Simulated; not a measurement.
# RbLuS₂: band edges and thermopower

RbLuS₂ (space group R3̄m, No. 166); a = 3.991 Å and c = 22.838 Å. The bands were computed in the unnamed code with r²SCAN on 18 × 18 × 18 k-points. The curves assume rigid bands and one relaxation time τ for all carriers. The cell is the measured one.

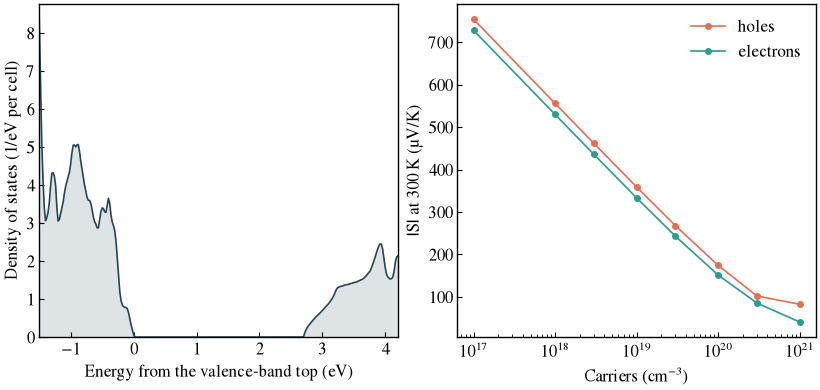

The computed gap is 2.71 eV; gaps from r²SCAN are as a rule too small. Within 0.3 eV of the edges of the gap the cell has 0.31 states below and 0.13 above, both spins counted. At 10²⁰ cm⁻³ |S| is 174 µV/K for holes and 151 µV/K for electrons. The count doesn't decide it here: so few carriers feel only the states close to the edge.

Measured cost of this study's runs, whether or not they are used above (unnamed code, RbLuS2, 4 atoms, k-mesh 9×9×9, cutoff 500 eV), all on 2 threads of Intel Xeon Platinum 8259CL at 2.50GHz (Skylake/Cascade Lake), shared host:

| run | level | dense mesh | wall time |
| --- | --- | --- | --- |
| SCF | r2SCAN | – | 20 s |
| SCF | r2SCAN, spin-orbit | – | 82 s |
| SCF, dense-mesh levels and bands, from a saved state | r2SCAN | 18×18×18 | 68 s |
| SCF and states at listed k-points, from a saved state | r2SCAN | – | 22 s |
